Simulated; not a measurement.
# Band gap of MgSiN2 (Pna2_1) from density functionals to GW, part 2 of 2

What gap does each level of theory give for MgSiN2 (Pna2_1), and in what time?

Density functionals, hybrids and G0W0, plane waves, PAW. Known limits of the many-body steps: finite bands, screening cutoff and k mesh; no spin-orbit coupling in G0W0.

So far. Step 5 (PBE0 on the 4×2×4 mesh): Over mesh and listed points the gap is 6.248 eV, from k = (0.000, 0.500, 0.500) to k = Γ. The least direct gap found is 6.714 eV, at k = Γ. PBE0 against HSE06: 6.248 − 5.514 = +0.734 eV, with the same mesh, files and cutoff, and both edges at the same k points. Step 6 (G0W0@LDA, 4×2×4 mesh, 931 empty bands, screening to 180 …): Over all 18 irreducible mesh points the G0W0 gap is 5.775 eV, from k = (0.000, -0.500, -0.500) to k = Γ.

In doubt: masses and optical values from hybrid runs of this build are listed as unsure (steps 7, 8), which bears on the screening that GW takes from such a start.

## Step 7: G0W0@HSE06, 4×2×4 mesh, 931 empty bands, screening to 180 eV, PAW set soft_1 files

This step: G0W0 on HSE06, plane waves, PAW; PAW set soft_1.

Input file input.yaml:

```yaml
crystal:
  lattice:
    - [5.27078, 0.0, 0.0]
    - [0.0, 6.46916, 0.0]
    - [0.0, 0.0, 4.98401]
  atoms:
    - { symbol: Mg, position: [0.08448, 0.62255, 0.9866] }
    - { symbol: Mg, position: [0.91552, 0.37745, 0.4866] }
    - { symbol: Mg, position: [0.41552, 0.12255, 0.4866] }
    - { symbol: Mg, position: [0.58448, 0.87745, 0.9866] }
    - { symbol: Si, position: [0.0693, 0.1249, 0.0] }
    - { symbol: Si, position: [0.9307, 0.8751, 0.5] }
    - { symbol: Si, position: [0.4307, 0.6249, 0.5] }
    - { symbol: Si, position: [0.5693, 0.3751, 0.0] }
    - { symbol: "N", position: [0.04855, 0.09562, 0.3472] }
    - { symbol: "N", position: [0.95145, 0.90438, 0.8472] }
    - { symbol: "N", position: [0.45145, 0.59562, 0.8472] }
    - { symbol: "N", position: [0.54855, 0.40438, 0.3472] }
    - { symbol: "N", position: [0.10859, 0.65527, 0.4102] }
    - { symbol: "N", position: [0.89141, 0.34473, 0.9102] }
    - { symbol: "N", position: [0.39141, 0.15527, 0.9102] }
    - { symbol: "N", position: [0.60859, 0.84473, 0.4102] }
kpoints:
  mp_grid: { grid: [4, 2, 4] }
hamiltonian:
  xc: hse06
  pseudopotentials: { kind: paw, paw: { folder: soft_1 } }
scf:
  occupations: { method: fixed }
gw:
  n_empty_bands: 931
  ecut_chi: 180.0
  qp_bands: [v4, c4]
  qp_kpoints: band_edges
  screening: { model: contour_deformation }
```

Started as:

```sh
dft run input.yaml --threads 3 --pin off --max-ram 92160MiB --backend cuda --events-out ev --progress --plain --runs-dir out --devices 1 --max-vram 13GiB
```

Numbers of over 12 decimals in the logs are rounded to 6 here.

Log:

```text
GPUs: using 1 of 1 available (devices: 1).
[...]
GPU FFT provider: cuFFT
GPU libraries: cuBLAS 13.8.2, cuFFT 12.4.0, cuSOLVER 12.3.4
Crystal: 16 atoms, lattice volume = 169.942 Å³
Basis set: ecut = 420 eV, 3341 PW (Γ)
Bands: 64, of which v1, the nominal top of the filled ones, is band 48 counted from 1 (47 counted from 0)
Symmetry: 4 space group operations
[...]
k-points: 18 of 32 (time reversal used)
[...]
0    51     13.9839    -5.6383    -4.0771   -10.0816  0.8491    14.3508    14.3501  root
     0    52     14.3997    -5.5080    -4.1171    -9.9855  0.8485    14.7608    14.7600  root
[...]
17    49     13.8255    -6.2997    -4.0300   -10.7133  0.8480    14.2101    14.2092  root
    17    50     13.8255    -6.2997    -4.0300   -10.7133  0.8480    14.2101    14.2092  root
    17    51     14.6751    -6.6035    -4.0934   -11.0880  0.8421    15.0672    15.0662  root
    17    52     14.6751    -6.6035    -4.0934   -11.0880  0.8421    15.0672    15.0662  root
[key lines of the parts left out:]
Free energy (F): -13332.258317 eV
Fermi energy:    7.019615 eV
```

Wall time 4.8 min (1 × NVIDIA H100 80GB HBM3 (shared by 6 runs) with 3 threads of AMD EPYC 7R13 (Zen 3), shared host); peak memory 4.7 GiB.

Numbers from this step:

```
bands summed                                    : 979
RPA ε∞ on this mesh (eigenvalues)               : 3.471, 3.483, 3.522
plane waves in the screening matrix             : 931
G0W0 gap over the corrected points              : 6.429 eV
k of the valence top                            : 0, -0.5, -0.5
k of the conduction bottom                      : 0, 0, 0
starting gap on the mesh                        : 5.514 eV
Z at the valence top                            : 0.8068
Z at the conduction bottom                      : 0.8415
least direct G0W0 gap over the corrected points : 6.923 eV
```

Over all 18 irreducible mesh points the G0W0 gap is 6.429 eV, from k = (0.000, -0.500, -0.500) to k = Γ. The HSE06 gap of this run on the mesh is 5.514 eV. The two states that bound the G0W0 gap lie that far apart at the start, so the correction of the gap is 6.429 − 5.514 = +0.915 eV. G0W0@HSE06 against G0W0@LDA with 979 bands: 6.429 − 5.775 = +0.654 eV, with the same mesh, files and cutoffs, and both edges at the same k points.

## Step 8: G0W0@PBE0, 4×2×4 mesh, 931 empty bands, screening to 180 eV, PAW set soft_1 files

This step: G0W0 on PBE0, plane waves, PAW; PAW set soft_1.

input.yaml, as its differences from that of step 7:

```diff
@@ -25,3 +25,3 @@
 hamiltonian:
-  xc: hse06
+  xc: pbe0
   pseudopotentials: { kind: paw, paw: { folder: soft_1 } }
```

Log:

```text
GPUs: using 1 of 1 available (devices: 1).
[...]
GPU FFT provider: cuFFT
GPU libraries: cuBLAS 13.8.2, cuFFT 12.4.0, cuSOLVER 12.3.4
Crystal: 16 atoms, lattice volume = 169.942 Å³
Basis set: ecut = 420 eV, 3341 PW (Γ)
Bands: 64, of which v1, the nominal top of the filled ones, is band 48 counted from 1 (47 counted from 0)
Symmetry: 4 space group operations
[...]
k-points: 18 of 32 (time reversal used)
[...]
0    51     14.3479    -5.6186    -3.9758    -9.6983  0.8568    14.4518    14.4518  root
     0    52     14.7646    -5.4922    -4.0148    -9.6062  0.8563    14.8638    14.8637  root
[...]
17    49     14.1875    -6.2819    -3.9314   -10.3357  0.8558    14.3100    14.3099  root
    17    50     14.1875    -6.2819    -3.9314   -10.3357  0.8558    14.3100    14.3099  root
    17    51     15.0392    -6.5774    -3.9877   -10.6969  0.8503    15.1711    15.1710  root
    17    52     15.0392    -6.5774    -3.9877   -10.6969  0.8503    15.1711    15.1710  root
[key lines of the parts left out:]
Free energy (F): -13334.135682 eV
Fermi energy:    6.630674 eV
```

Elapsed: 5.4 min, on 1 × NVIDIA H100 80GB HBM3 (shared by 6 runs) with 3 threads; peak memory 4.7 GiB.

This step gave:

```yaml
bands_summed: 979
rpa_eps_infinity_on_this_mesh_eigenvalues: 3.305, 3.319, 3.354
plane_waves_in_the_screening_matrix: 931
g0w0_gap_over_the_corrected_points: 6.638 eV
k_of_the_valence_top: 0, -0.5, -0.5
k_of_the_conduction_bottom: 0, 0, 0
starting_gap_on_the_mesh: 6.248 eV
z_at_the_valence_top: 0.8162
z_at_the_conduction_bottom: 0.8492
least_direct_g0w0_gap_over_the_corrected_points: 7.135 eV
```

Over all 18 irreducible mesh points the G0W0 gap is 6.638 eV, from k = (0.000, -0.500, -0.500) to k = Γ. The PBE0 gap of this run on the mesh is 6.248 eV. The two states that bound the G0W0 gap lie that far apart at the start, so the correction of the gap is 6.638 − 6.248 = +0.390 eV. G0W0@PBE0 against G0W0@HSE06 with 979 bands: 6.638 − 6.429 = +0.209 eV, with the same mesh, files and cutoffs, and both edges at the same k points.

## Step 9: The ladder

Each gap is the least one over the points named; times are wall times on shared hosts, not benchmarks. A G0W0 time includes the run's own self-consistent start. Runs with listed points see these and the mesh alone, so an edge that moves elsewhere is missed. Rows marked * are further runs, not shown as steps, whose inputs differ from the G0W0 step on the same start in the columns given; solver thresholds can differ too. Symmetry makes (0.000, 0.500, 0.500) and (0.000, -0.500, -0.500) one point.

```csv
level,mesh,"files, cutoff","bands summed, screening",points,gap (eV),valence top,conduction bottom,least direct gap (eV),time
LDA,4×4×6,"soft_1 PAW, 420 eV",-,mesh and path,4.129,"(0.000, 0.500, 0.500)",Γ,4.568,18 s
r2SCAN,4×4×6,"soft_1 PAW, 500 eV",-,mesh and listed points,4.743,"(0.000, 0.500, 0.500)",Γ,5.172,10 s
HSE06,4×2×4,"soft_1 PAW, 420 eV",-,mesh and listed points,5.514,"(0.000, 0.500, 0.500)",Γ,5.974,45 s
PBE0,4×2×4,"soft_1 PAW, 420 eV",-,mesh and listed points,6.248,"(0.000, 0.500, 0.500)",Γ,6.714,55 s
G0W0@LDA*,4×2×4,"soft_1 PAW, 420 eV","201, 54 eV",all 18 irreducible mesh points,5.385,"(0.000, -0.500, -0.500)",Γ,5.844,21 s
G0W0@LDA*,4×2×4,"soft_1 PAW, 420 eV","481, 108 eV",all 18 irreducible mesh points,5.665,"(0.000, -0.500, -0.500)",Γ,6.150,30 s
G0W0@LDA,4×2×4,"soft_1 PAW, 420 eV","979, 180 eV",all 18 irreducible mesh points,5.775,"(0.000, -0.500, -0.500)",Γ,6.259,78 s
G0W0@LDA*,2×2×2,"soft_1 PAW, 420 eV","481, 108 eV",all 8 irreducible mesh points,5.672,"(0.000, -0.500, -0.500)",Γ,6.164,20 s
G0W0@HSE06,4×2×4,"soft_1 PAW, 420 eV","979, 180 eV",all 18 irreducible mesh points,6.429,"(0.000, -0.500, -0.500)",Γ,6.923,4.8 min
G0W0@PBE0,4×2×4,"soft_1 PAW, 420 eV","979, 180 eV",all 18 irreducible mesh points,6.638,"(0.000, -0.500, -0.500)",Γ,7.135,5.4 min
```

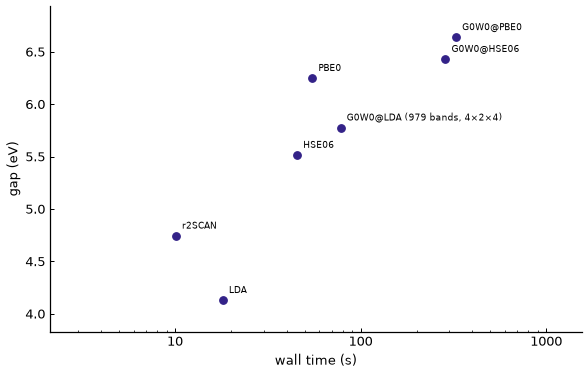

Gap against wall time for the runs shown as steps.

## Step 10: Summary of results

```
LDA, over mesh and path                                          : 4.129 eV
r2SCAN, over mesh and listed points                              : 4.743 eV
HSE06, over mesh and listed points                               : 5.514 eV
PBE0, over mesh and listed points                                : 6.248 eV
G0W0@LDA (979 bands, 4×2×4), over all 18 irreducible mesh points : 5.775 eV
G0W0@HSE06, over all 18 irreducible mesh points                  : 6.429 eV
G0W0@PBE0, over all 18 irreducible mesh points                   : 6.638 eV
known limits                                                     : finite bands, screening cutoff and k mesh; no spin-orbit coupling in G0W0
```

In words: The rows run from 4.129 eV (LDA) to 6.638 eV (G0W0@PBE0). They differ in mesh, plane-wave cutoff, bands and screening cutoff of G0W0 and the points over which the gap was sought as well as in level, so only pairs that share these are like for like. PBE0 against HSE06: 6.248 − 5.514 = +0.734 eV, with the same mesh, files and cutoff, and both edges at the same k points. G0W0@HSE06 against G0W0@LDA with 979 bands: 6.429 − 5.775 = +0.654 eV, with the same mesh, files and cutoffs, and both edges at the same k points. G0W0@PBE0 against G0W0@HSE06 with 979 bands: 6.638 − 6.429 = +0.209 eV, with the same mesh, files and cutoffs, and both edges at the same k points. G0W0@LDA (979 bands, 4×2×4) moves the gap of its own start on the mesh by 5.775 − 4.128 = +1.647 eV, between the same two levels. Both edges that LDA shows over mesh and path lie at k points where levels were corrected. Levels at other points were not corrected, so a lower G0W0 gap elsewhere in the zone is not ruled out. G0W0@HSE06 moves the gap of its own start on the mesh by 6.429 − 5.514 = +0.915 eV, between the same two levels. Both edges that HSE06 shows over mesh and listed points lie at k points where levels were corrected. Levels at other points were not corrected, so a lower G0W0 gap elsewhere in the zone is not ruled out. G0W0@PBE0 moves the gap of its own start on the mesh by 6.638 − 6.248 = +0.390 eV, between the same two levels. Both edges that PBE0 shows over mesh and listed points lie at k points where levels were corrected. Levels at other points were not corrected, so a lower G0W0 gap elsewhere in the zone is not ruled out. For G0W0@LDA: from 201 bands and 54 eV to 979 bands and 180 eV the gap moves by 5.775 − 5.385 = +0.390 eV (rung by rung 5.385, 5.665, 5.775 eV); bands and screening cutoff rise together, so their parts are not told apart. A line in one over the bands through the two highest rungs gives 5.775 + (5.775 − 5.665) × 481 / (979 − 481) = 5.881 eV, and through the pair below 5.665 + (5.665 − 5.385) × 201 / (481 − 201) = 5.866 eV. The two agree within 0.03 eV and the same two states bound the gap in each rung, so 5.881 eV is taken as an estimate of the limit on this mesh. The other G0W0 rows are shown at one basis each (979 bands), so their distance from the limit is not known here. With the 2×2×2 mesh in place of the 4×2×4 mesh and all else as in the G0W0@LDA row with 481 bands, the gap differs by 5.672 − 5.665 = +0.007 eV, and that of the start by 4.127 − 4.128 = −0.001 eV. The G0W0 runs are scalar-relativistic. G0W0@LDA runs of this series with other atomic data on the same mesh, not shown as steps, give 5.836 eV (hard PAW, 870 eV, 1429 bands, screening to 234 eV); where bands and cutoffs differ too, the part of the files is not isolated.

[Paths, hosts, dates, memory and timing lines, banners, echoed tables and standing remarks are left out of the program output.]

[Logs are printed without paths, hosts, clocks, repeated set-up lines and the standing remarks that a program may print on its own settings, such as how far it seeks lower states.]

[Runs of the session that timed out or met a known fault of the program may be left out.]

[Cells called generated may have been cut or substituted from an entry of the Crystallography Open Database or the Materials Project.]

[Hosts, paths, dates, database ids (printed as entryN), source tags and the programs' standing remarks are cut or masked in the printed files.]

[Where an RPA ε∞ is given, it is that of the G0W0 mesh and is not shown converged in it. Names of k-points follow the symmetry that the program found, which can be lower than the space group named. Band edges on a path are those of the sampled points; other points can move an edge, and change direct to indirect where valleys lie close.]

[Hybrid gaps are those of their k-mesh and are not shown converged in it.]
